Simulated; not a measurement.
The crystal is CaHBr (layers cut from the bulk crystal).

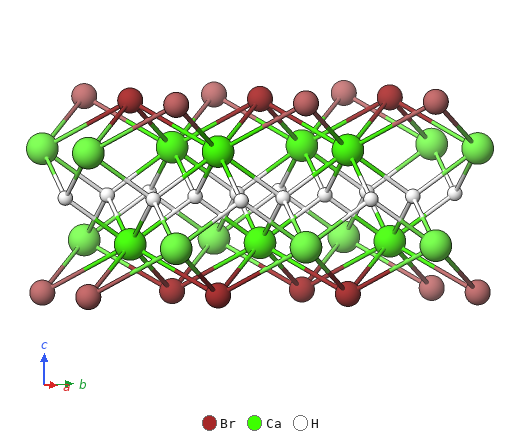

The structure (bromine red, calcium green, hydrogen white). 1×2×1 cells are drawn. Some periodic images of atoms are drawn too.

The cell holds 6 atoms: 2 Br, 2 Ca and 2 H. Its edges and angles: a = 3.730 Å, b = 3.730 Å, c = 33.700 Å, α = 90.0°, β = 90.0°, γ = 90.0°. It derives from CaHBr. Vacuum lies along c.

```xyz
6
Lattice="3.7297 0.0000 0.0000 0.0000 3.7297 0.0000 0.0000 0.0000 33.7000" Properties=species:S:1:pos:R:3
Br    0.0000    1.8649   14.2277
Ca    1.8649    0.0000   15.5729
H     1.8649    1.8649   16.8500
H     0.0000    0.0000   16.8500
Ca    0.0000    1.8649   18.1271
Br    1.8649    0.0000   19.4723
```

The structure was relaxed with PBEsol-D3(BJ). At the settings of the band run the largest force is still 0.06 eV/Å. The runs that relaxed it are not among those shown.

Gaps computed with an electronic-structure code without a self-energy: PBEsol 4.06 eV, PBEsol+SOC 4.06 eV and HSE06 5.45 eV.

Q: What gap should G0W0 on PBEsol give (6×6×1 mesh, 557 empty bands, screening to 65 eV, PAW set soft_1 files)?

About 7.03 eV: on its mesh the run moves the gap from 4.08 eV by +2.96 eV, and the mesh misses the edges by 0.01 eV. Among the scalar-relativistic levels given, HSE06 is nearest (−1.58 eV). Bands and cutoff are finite, so the gap is not at the basis limit. The miss can reach some tenths of an eV and take either sign; the mesh is an error of its own. The mesh in the plane is coarse for a sheet; gap and any exciton binding can still move on denser ones. The many-body steps are scalar-relativistic: spin-orbit coupling is not in them.

Wall times in the study that this comes from, which may hold more runs than are used here (CaHBr, 6 atoms, k-mesh 6×6×1, cutoff 420 eV), all on 1 × NVIDIA H100 80GB HBM3 (shared by up to 6 runs) with 2 threads of AMD EPYC 7R13 (Zen 3), shared host:

| run | level | empty bands | screening cutoff | frequencies | wall time |
| --- | --- | --- | --- | --- | --- |
| SCF and bands | PBEsol | – | – | – | 7.5 s |
| G0W0 | PBEsol | 557 | 65 eV | contour deformation | 67 s |
| SCF and bands | HSE06 | – | – | – | 41 s |
| SCF and bands | PBEsol, spin-orbit | – | – | – | 7.7 s |

[Paths, hosts, dates, memory and timing lines, banners, echoed tables and standing remarks are left out of the program output.]

[Logs are printed without paths, hosts, clocks, repeated set-up lines and the standing remarks that a program may print on its own settings, such as how far it seeks lower states.]

[Runs of the session that timed out or met a known fault of the program may be left out.]

[Cells called generated may have been cut or substituted from an entry of the Crystallography Open Database or the Materials Project.]

[Hosts, paths, dates, database ids (printed as entryN), source tags and the programs' standing remarks are cut or masked in the printed files.]
